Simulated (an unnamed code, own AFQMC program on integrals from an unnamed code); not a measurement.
# W₂ (singlet): quantum Monte Carlo beside coupled cluster, def2-SVP

Aim: compute W₂ (singlet) with auxiliary-field quantum Monte Carlo on the same integrals as coupled cluster, and set the energies side by side.

Program: unnamed code, Gaussian basis, and an in-house AFQMC program on its integrals; all values are calculated. Level of theory: def2-SVP, frozen cores. These are calculated values, not measurements.

The runs, in order: PBE (unrestricted); r2SCAN (unrestricted); PBE0 (unrestricted); B3LYP (unrestricted); wB97M-V (unrestricted); B2PLYP (unrestricted); CCSD(T) on RHF; CCSDT(Q) on RHF; CCSD(T) on RHF; CCSD(T) on RHF; Phaseless AFQMC, CISD trial on RHF; Phaseless AFQMC, single-determinant trial on RHF; UHF; CCSD(T) on UHF; CCSDT(Q) on UHF; Phaseless AFQMC, single-determinant trial on UHF; Free-projection AFQMC, CISD trial on UHF.

2 further runs of the same task are left out: 2 that didn't finish.

### Step 1. The system

The geometry is a PBE0/def2-TZVP stationary point (not a proven minimum). No spin-orbit coupling is included. Elements past krypton take def2 core potentials.

2 atoms, charge 0, spin multiplicity 1.

Atoms are counted from 1 here; the program's logs count them from 0.

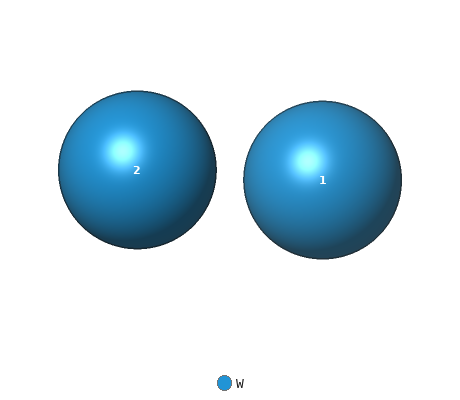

The structure; tungsten blue; atoms are numbered from 1 in the order of the file.

As a file:

```mol
W2
  3D, bonds by distance, orders not assigned

  2  1  0  0  0  0  0  0  0  0999 V2000
    0.0000    0.0000    0.0000 W   0  0
    0.0000    0.0000    1.9912 W   0  0
  1  2  8  0
M  END
```

### Step 2. PBE (unrestricted)

Contents of in.yaml:

```yaml
crystal:
  periodic: [false, false, false]
  atoms:
    - {symbol: W, position_ang: [0.000000, 0.000000, 0.000000]}
    - {symbol: W, position_ang: [0.000000, 0.000000, 1.991200]}
basis:
  gaussian: {orbitals: def2-SVP}
magnetization: {spin_polarized: true, initial_magnetization: 0}
hamiltonian: {xc: {name: PBE}}
output: {orbitals: {seedname: orbitals}}
```

On the command line:

```console
dft run in.yaml --threads 1 --pin off --events-out ev --progress --plain --max-ram 1843MiB
```

Standard output:

```text
Functional definition: PBE
  name "PBE"
  cite "Perdew, Burke & Ernzerhof, Phys. Rev. Lett. 77, 3865 (1996) doi:10.1103/PhysRevLett.77.3865"
  parent pbe
  parameter kappa = 0.804
  parameter beta = 0.06672455060314922
  exchange = pbe_x(kappa = kappa, mu = beta*pi^2/3)
  correlation = pbe_c(beta = beta)
614 factors; their error is unknown
mean field evaluation 1: about -3640.8698 eV, gradient 4.0e1 eV
mean field evaluation 2: about -3561.9068 eV, gradient 1.1e2 eV
mean field evaluation 4: about -3648.5367 eV, gradient 5.1e0 eV
mean field evaluation 8: about -3648.6955 eV, gradient 6.7e-3 eV
mean field evaluation 16: about -3648.6577 eV, gradient 6.9e-6 eV
mean field evaluation 32: about -3648.6927 eV, gradient 5.6e-5 eV
mean field evaluation 64: about -3648.7143 eV, gradient 4.2e-1 eV
mean field evaluation 96: about -3602.0106 eV, gradient 1.1e2 eV
mean field evaluation 128: about -3648.6927 eV, gradient 6.8e-3 eV
mean field evaluation 160: about -3646.3592 eV, gradient 9.2e-2 eV
mean field evaluation 192: about -3646.4107 eV, gradient 6.3e-1 eV
mean field evaluation 224: about -3647.3152 eV, gradient 2.6e0 eV
mean field evaluation 256: about -3646.3537 eV, gradient 2.9e-1 eV
mean field evaluation 288: about -3648.6578 eV, gradient 3.5e-3 eV
mean field -3648.69266402 eV, -134.0869822299 hartree, gradient 2.2e-5 eV, S^2 0.542555; 24 other end points of the search recorded, 0 dependent functions left out
reference -3648.69269407 eV, -134.0869833345 hartree; 14, 14 occupied and 50, 50 virtual orbitals, 614 factors
Total energy: -3648.69269407 eV, -134.0869833345 hartree
```

Run time: 40 s. Hardware: 1 thread of Arm Neoverse V2, shared host.

From the report: ⟨S²⟩ of the determinant 0.543 (pure singlet: 0.00). The determinant is far from a pure spin state, so its energy mixes those of several spin states (harmless only where they are near-degenerate, as at dissociation).

### Step 3. r2SCAN (unrestricted)

in.yaml, as its differences from that of step 2:

```diff
@@ -8,3 +8,2 @@
 magnetization: {spin_polarized: true, initial_magnetization: 0}
-hamiltonian: {xc: {name: PBE}}
-output: {orbitals: {seedname: orbitals}}
+hamiltonian: {xc: {name: r2SCAN}}
```

Same command.

Standard output, shortened:

```text
Functional definition: r2SCAN
  name "r2SCAN"
  cite "Furness, Kaplan, Ning, Perdew & Sun, J. Phys. Chem. Lett. 11, 8208 (2020) doi:10.1021/acs.jpclett.0c02405"
  cite "Furness, Kaplan, Ning, Perdew & Sun, J. Phys. Chem. Lett. 11, 9248 (2020) doi:10.1021/acs.jpclett.0c03077"
  parent r2scan
[...]
614 factors; their error is unknown
[...]
mean field -3647.76902930 eV, -134.0530392801 hartree, gradient 2.3e-5 eV, S^2 1.618653; 22 other end points of the search recorded, 0 dependent functions left out
reference -3647.76904954 eV, -134.0530400239 hartree; 14, 14 occupied and 50, 50 virtual orbitals, 614 factors
Total energy: -3647.76904954 eV, -134.0530400239 hartree
```

It took 81 s on 1 thread of Arm Neoverse V2, shared host.

From the report: ⟨S²⟩ of the determinant 1.619 (pure singlet: 0.00). The determinant is far from a pure spin state, so its energy mixes those of several spin states (harmless only where they are near-degenerate, as at dissociation).

### Step 4. PBE0 (unrestricted)

in.yaml, as its differences from that of step 3:

```diff
@@ -8,2 +8,3 @@
 magnetization: {spin_polarized: true, initial_magnetization: 0}
-hamiltonian: {xc: {name: r2SCAN}}
+hamiltonian: {xc: {name: PBE0}}
+output: {orbitals: {seedname: orbitals}}
```

Same command.

Standard output, shortened:

```text
Functional definition: PBE0
  name "PBE0"
  cite "Adamo & Barone, J. Chem. Phys. 110, 6158 (1999) doi:10.1063/1.478522"
  cite "Perdew, Burke & Ernzerhof, Phys. Rev. Lett. 77, 3865 (1996) doi:10.1103/PhysRevLett.77.3865"
  parent pbe
[...]
634 factors; integrals over basis functions are off by at most 9.2e-4 eV
[...]
mean field -3645.15412019 eV, -133.9569431427 hartree, gradient 9.1e-6 eV, S^2 1.609759; 14 other end points of the search recorded, 0 dependent functions left out
reference -3645.15414309 eV, -133.9569439844 hartree; 14, 14 occupied and 50, 50 virtual orbitals, 634 factors
Total energy: -3645.15414309 eV, -133.9569439844 hartree
```

Wall time 23 s (1 thread of Arm Neoverse V2, shared host).

From the report: ⟨S²⟩ of the determinant 1.610 (pure singlet: 0.00). The determinant is far from a pure spin state, so its energy mixes those of several spin states (harmless only where they are near-degenerate, as at dissociation).

### Step 5. B3LYP (unrestricted)

in.yaml, as its differences from that of step 4:

```diff
@@ -8,3 +8,2 @@
 magnetization: {spin_polarized: true, initial_magnetization: 0}
-hamiltonian: {xc: {name: PBE0}}
-output: {orbitals: {seedname: orbitals}}
+hamiltonian: {xc: {name: B3LYP}}
```

The command is unchanged.

Standard output, shortened:

```text
Functional definition: B3LYP
  name "B3LYP"
  cite "Stephens, Devlin, Chabalowski & Frisch, J. Phys. Chem. 98, 11623 (1994) doi:10.1021/j100096a001"
  cite "Becke, Phys. Rev. A 38, 3098 (1988) doi:10.1103/PhysRevA.38.3098"
  cite "Lee, Yang & Parr, Phys. Rev. B 37, 785 (1988) doi:10.1103/PhysRevB.37.785"
  cite "Vosko, Wilk & Nusair, Can. J. Phys. 58, 1200 (1980) doi:10.1139/p80-159"
[...]
634 factors; integrals over basis functions are off by at most 9.2e-4 eV
[...]
mean field -3647.03217999 eV, -134.0259605675 hartree, gradient 2.0e-5 eV, S^2 1.041915; 14 other end points of the search recorded, 0 dependent functions left out
reference -3647.03234882 eV, -134.0259667720 hartree; 14, 14 occupied and 50, 50 virtual orbitals, 634 factors
Total energy: -3647.03234882 eV, -134.0259667720 hartree
```

Run time: 26 s. Hardware: 1 thread of Arm Neoverse V2, shared host.

From the report: ⟨S²⟩ of the determinant 1.042 (pure singlet: 0.00). The determinant is far from a pure spin state, so its energy mixes those of several spin states (harmless only where they are near-degenerate, as at dissociation).

### Step 6. wB97M-V (unrestricted)

in.yaml, as its differences from that of step 5:

```diff
@@ -8,2 +8,3 @@
 magnetization: {spin_polarized: true, initial_magnetization: 0}
-hamiltonian: {xc: {name: B3LYP}}
+hamiltonian: {xc: {name: wB97M-V}}
+output: {orbitals: {seedname: orbitals}}
```

Same command.

Standard output, shortened:

```text
Functional definition: wB97M-V
  name "wB97M-V"
  cite "Mardirossian & Head-Gordon, J. Chem. Phys. 144, 214110 (2016) doi:10.1063/1.4952647"
  cite "Becke, J. Chem. Phys. 107, 8554 (1997) doi:10.1063/1.475007"
  cite "Vydrov & Van Voorhis, J. Chem. Phys. 133, 244103 (2010) doi:10.1063/1.3521275"
  # Of w^i u^j: cxij and so on, Table III.
[...]
  gx(w, u) = 1 - cx + cx01*u + cx10*w
  gss(w, u) = css00 + css04*u^4 + css10*w + css20*w^2 + css43*w^4*u^3
  gos(w, u) = cos00 + cos10*w + (cos20 + cos21*u)*w^2 + (cos60 + cos61*u)*w^6
[...]
      + integral(e_c_pw_mod_opposite_spin*gos(b97_w_opposite, b97_u_opposite)) + vv10(b, c)
644 factors; their error is unknown
150 factors; integrals over basis functions are off by at most 6.8e-4 eV
[...]
mean field -3639.64683939 eV, -133.7545543064 hartree, gradient 2.6e-5 eV, S^2 1.585685; 14 other end points of the search recorded, 0 dependent functions left out
reference -3639.64687402 eV, -133.7545555791 hartree; 14, 14 occupied and 50, 50 virtual orbitals, 644 factors
Total energy: -3639.64687402 eV, -133.7545555791 hartree
```

It took 2.5 min on 1 thread of Arm Neoverse V2, shared host; peak memory 0.38 GiB.

From the report: ⟨S²⟩ of the determinant 1.586 (pure singlet: 0.00). The determinant is far from a pure spin state, so its energy mixes those of several spin states (harmless only where they are near-degenerate, as at dissociation).

### Step 7. B2PLYP (unrestricted)

in.yaml, as its differences from that of step 6:

```diff
@@ -8,3 +8,3 @@
 magnetization: {spin_polarized: true, initial_magnetization: 0}
-hamiltonian: {xc: {name: wB97M-V}}
-output: {orbitals: {seedname: orbitals}}
+hamiltonian: {xc: {name: B2PLYP}}
+correlation: {electrons: outside_noble_gas}
```

Same command.

Standard output, shortened:

```text
Functional definition: B2PLYP
  name "B2PLYP"
  cite "Grimme, J. Chem. Phys. 124, 034108 (2006) doi:10.1063/1.2148954"
  cite "Becke, Phys. Rev. A 38, 3098 (1988) doi:10.1103/PhysRevA.38.3098"
  cite "Lee, Yang & Parr, Phys. Rev. B 37, 785 (1988) doi:10.1103/PhysRevB.37.785"
[...]
634 factors; integrals over basis functions are off by at most 9.2e-4 eV
[...]
mean field -3630.96472486 eV, -133.4354924822 hartree, gradient 6.5e-6 eV, S^2 2.135093; 11 other end points of the search recorded, 0 dependent functions left out
8 core orbitals not correlated: weight in the atoms' cores, before any rotation towards them, 0.996 or more for the frozen orbitals, at most 0.002 for the correlated occupied ones
reference -3630.96483024 eV, -133.4354963550 hartree; 6, 6 occupied and 50, 50 virtual orbitals, 634 factors
second order -14.42265664 eV of doubles, -0.00000000 eV of singles
Total energy: -3634.85894753 eV, -133.5786025259 hartree
```

Run time: 30 s. Hardware: 1 thread of Arm Neoverse V2, shared host.

From the report: ⟨S²⟩ of the determinant 2.135 (pure singlet: 0.00). The determinant is far from a pure spin state, so its energy mixes those of several spin states (harmless only where they are near-degenerate, as at dissociation).

### Step 8. CCSD(T) on RHF

Contents of in.yaml:

```yaml
crystal:
  periodic: [false, false, false]
  atoms:
    - {symbol: W, position_ang: [0.000000, 0.000000, 0.000000]}
    - {symbol: W, position_ang: [0.000000, 0.000000, 1.991200]}
basis:
  gaussian: {orbitals: def2-SVP}
magnetization: {spin_polarized: false}
correlation: {method: ccsd_t, electrons: outside_noble_gas, hamiltonian_folder: ham}
```

Launched as before.

Standard output, shortened:

```text
Functional definition: HF
  name "HF"
  cite "Fock, Z. Phys. 61, 126 (1930) doi:10.1007/BF01340294"
  parent pbe
[...]
634 factors; integrals over basis functions are off by at most 9.2e-4 eV
[...]
mean field -3604.30969741 eV, -132.4559382910 hartree, gradient 9.1e-6 eV, S^2 0.000000; 17 other end points of the search recorded, 0 dependent functions left out; unrestricted orbitals would lower it
determinant -3604.30969741 eV, -132.4559382910 hartree, with singles and doubles -3616.60424366 eV, -132.9077545320 hartree
determinant -3603.29966725 eV, -132.4188203673 hartree, with singles and doubles -3615.77059914 eV, -132.8771186611 hartree
determinant -3602.84165966 eV, -132.4019888987 hartree, with singles and doubles -3612.04342841 eV, -132.7401476633 hartree
determinant -3602.73471412 eV, -132.3980587224 hartree, with singles and doubles -3613.61516297 eV, -132.7979078429 hartree
determinant -3596.56642677 eV, -132.1713783435 hartree, with singles and doubles -3605.26307446 eV, -132.4909742514 hartree
determinant -3592.41087766 eV, -132.0186647304 hartree, with singles and doubles -3600.27206988 eV, -132.3075582160 hartree
determinant -3592.21691856 eV, -132.0115368650 hartree, with singles and doubles -3600.40581605 eV, -132.3124732971 hartree
8 core orbitals not correlated: weight in the atoms' cores, before any rotation towards them, 0.995 or more for the frozen orbitals, at most 0.004 for the correlated occupied ones
reference -3604.30969741 eV, -132.4559382910 hartree; 6, 6 occupied and 50, 50 virtual orbitals, 634 factors
second order -13.58879837 eV of doubles, -0.00000000 eV of singles
cycle   1  -12.02475201 eV  change    2.7e-1 eV  update   4.1e-2
[...]
cycle  14  -12.15925858 eV  change    4.0e-6 eV  update   1.8e-6
perturbative correction -0.70290014 eV, -0.0258311038 hartree
WARN: the results are in doubt because among natural orbitals full CI differs from the method by -0.093 eV
Total energy: -3617.17185614 eV, -132.9286139060 hartree
In doubt: among natural orbitals full CI differs from the method by -0.093 eV
```

Run time: 6.5 s. Hardware: 1 thread of Arm Neoverse V2, shared host.

From the report: correlation -12.8622 eV; T1 0.253; largest double amplitude 0.23. Mind the lines of doubt at the end of the log.

This run also writes the integrals to the folder ham.

### Step 9. CCSDT(Q) on RHF

in.yaml, as its differences from that of step 8:

```diff
@@ -8,2 +8,2 @@
 magnetization: {spin_polarized: false}
-correlation: {method: ccsd_t, electrons: outside_noble_gas, hamiltonian_folder: ham}
+correlation: {method: ccsdt_q, electrons: outside_noble_gas}
```

Same command.

Standard output, shortened:

```text
Functional definition: HF
  name "HF"
  cite "Fock, Z. Phys. 61, 126 (1930) doi:10.1007/BF01340294"
  parent pbe
[...]
1181 factors; integrals over basis functions are off by at most 1.7e-7 eV
[...]
mean field -3604.30984571 eV, -132.4559437409 hartree, gradient 9.7e-6 eV, S^2 0.000000; 17 other end points of the search recorded, 0 dependent functions left out; unrestricted orbitals would lower it
[...]
determinant -3604.30984571 eV, -132.4559437409 hartree, with singles and doubles -3616.60435164 eV, -132.9077585004 hartree
determinant -3603.29982555 eV, -132.4188261846 hartree, with singles and doubles -3615.77072430 eV, -132.8771232605 hartree
determinant -3602.84180172 eV, -132.4019941193 hartree, with singles and doubles -3612.04356633 eV, -132.7401527316 hartree
[...]
determinant -3592.21704977 eV, -132.0115416869 hartree, with singles and doubles -3600.40594947 eV, -132.3124782002 hartree
determinant -3604.30984571 eV, -132.4559437409 hartree, with singles and doubles -3616.46906936 eV, -132.9027869682 hartree
determinant -3603.29982555 eV, -132.4188261846 hartree, with singles and doubles -3616.03235964 eV, -132.8867381818 hartree
unrestricted determinant -3608.13258019 eV, -132.5964266418 hartree, S^2 3.5841
8 core orbitals not correlated: weight in the atoms' cores, before any rotation towards them, 0.996 or more for the frozen orbitals, at most 0.003 for the correlated occupied ones
reference -3603.29982555 eV, -132.4188261846 hartree; 6, 6 occupied and 50, 50 virtual orbitals, 1181 factors
second order -21.60534050 eV of doubles, -0.00000000 eV of singles
cycle   1  -6.29329100 eV  change     1.5e1 eV  update   8.1e-1
[...]
cycle  23  -13.89172751 eV  change   -7.9e-7 eV  update   3.4e-7
perturbative correction -0.78093972 eV, -0.0286990053 hartree
Total energy: -3617.97249278 eV, -132.9580367598 hartree
```

It took 42 s on 1 thread of Arm Neoverse V2, shared host; peak memory 0.5 GiB.

From the report: correlation -14.6727 eV; T1 0.032; largest double amplitude 0.18.

### Step 10. CCSD(T) on RHF

Contents of in.yaml:

```yaml
crystal:
  periodic: [false, false, false]
  atoms:
    - {symbol: W, position_ang: [0.000000, 0.000000, 0.000000]}
    - {symbol: W, position_ang: [0.000000, 0.000000, 1.991200]}
basis:
  gaussian: {orbitals: def2-TZVPP}
magnetization: {spin_polarized: false}
correlation: {method: ccsd_t, electrons: outside_noble_gas}
```

Launched as before.

Standard output, shortened:

```text
Functional definition: HF
  name "HF"
  cite "Fock, Z. Phys. 61, 126 (1930) doi:10.1007/BF01340294"
  parent pbe
[...]
744 factors; integrals over basis functions are off by at most 8.7e-4 eV
[...]
mean field -3605.06711348 eV, -132.4837728180 hartree, gradient 2.6e-6 eV, S^2 0.000000; 16 other end points of the search recorded, 0 dependent functions left out; unrestricted orbitals would lower it
[...]
determinant -3605.06711348 eV, -132.4837728180 hartree, with singles and doubles -3618.53937741 eV, -132.9788693856 hartree
determinant -3604.04794282 eV, -132.4463189872 hartree, with singles and doubles -3618.15111107 eV, -132.9646008608 hartree
determinant -3603.64901169 eV, -132.4316585385 hartree, with singles and doubles -3614.97763539 eV, -132.8479777808 hartree
determinant -3603.61838257 eV, -132.4305329393 hartree, with singles and doubles -3614.50742166 eV, -132.8306977450 hartree
[...]
determinant -3605.06711348 eV, -132.4837728180 hartree, with singles and doubles -3618.58498195 eV, -132.9805453216 hartree
determinant -3604.04794282 eV, -132.4463189872 hartree, with singles and doubles -3618.17925106 eV, -132.9656349866 hartree
unrestricted determinant -3608.86728632 eV, -132.6234265941 hartree, S^2 3.5821
8 core orbitals not correlated: weight in the atoms' cores, before any rotation towards them, 0.996 or more for the frozen orbitals, at most 0.003 for the correlated occupied ones
reference -3604.04794282 eV, -132.4463189872 hartree; 6, 6 occupied and 98, 98 virtual orbitals, 744 factors
second order -23.37092424 eV of doubles, -0.00000000 eV of singles
cycle   1  -14.13129569 eV  change    1.3e-5 eV  update   2.5e-6
perturbative correction -2.01472705 eV, -0.0740398536 hartree
WARN: the results are in doubt because among natural orbitals full CI differs from the method by -0.330 eV
Total energy: -3620.19396556 eV, -133.0396743787 hartree
In doubt: among natural orbitals full CI differs from the method by -0.330 eV
```

Wall time 38 s (1 thread of Arm Neoverse V2, shared host); peak memory 0.44 GiB.

From the report: correlation -16.1460 eV; T1 0.042; largest double amplitude 0.13. Mind the lines of doubt at the end of the log.

### Step 11. CCSD(T) on RHF

in.yaml, as its differences from that of step 10:

```diff
@@ -6,3 +6,3 @@
 basis:
-  gaussian: {orbitals: def2-TZVPP}
+  gaussian: {orbitals: "def2-QZVPP.json"}
 magnetization: {spin_polarized: false}
```

The command is unchanged.

Standard output, shortened:

```text
Functional definition: HF
  name "HF"
  cite "Fock, Z. Phys. 61, 126 (1930) doi:10.1007/BF01340294"
  parent pbe
[...]
1007 factors; integrals over basis functions are off by at most 4.9e-4 eV
[...]
mean field -3605.12738079 eV, -132.4859876011 hartree, gradient 1.4e-6 eV, S^2 0.000000; 18 other end points of the search recorded, 0 dependent functions left out; unrestricted orbitals would lower it
[...]
determinant -3605.12738079 eV, -132.4859876011 hartree, with singles and doubles -3618.98612130 eV, -132.9952869210 hartree
determinant -3604.10793066 eV, -132.4485234997 hartree, with singles and doubles -3618.59986174 eV, -132.9810921439 hartree
determinant -3603.69268982 eV, -132.4332636802 hartree, with singles and doubles -3616.41601530 eV, -132.9008372675 hartree
determinant -3603.67928510 eV, -132.4327710659 hartree, with singles and doubles -3614.93209425 eV, -132.8463041748 hartree
[...]
determinant -3605.12738079 eV, -132.4859876011 hartree, with singles and doubles -3618.96520814 eV, -132.9945183765 hartree
determinant -3604.10793066 eV, -132.4485234997 hartree, with singles and doubles -3618.56502088 eV, -132.9798117660 hartree
unrestricted determinant -3608.93119108 eV, -132.6257750508 hartree, S^2 3.5845
8 core orbitals not correlated: weight in the atoms' cores, before any rotation towards them, 0.996 or more for the frozen orbitals, at most 0.003 for the correlated occupied ones
reference -3604.10793066 eV, -132.4485234997 hartree; 6, 6 occupied and 148, 148 virtual orbitals, 1007 factors
second order -23.87240454 eV of doubles, -0.00000000 eV of singles
cycle   1  -14.45708375 eV  change    6.5e-6 eV  update   2.5e-6
perturbative correction -2.11323249 eV, -0.0776598616 hartree
WARN: the results are in doubt because among natural orbitals full CI differs from the method by -0.326 eV
Total energy: -3620.67824690 eV, -133.0574713898 hartree
In doubt: among natural orbitals full CI differs from the method by -0.326 eV
```

It took 2.2 min on 1 thread of Arm Neoverse V2, shared host; peak memory 1.2 GiB.

From the report: correlation -16.5703 eV; T1 0.042; largest double amplitude 0.13. Mind the lines of doubt at the end of the log.

(Part 1 of 2 ends here.)
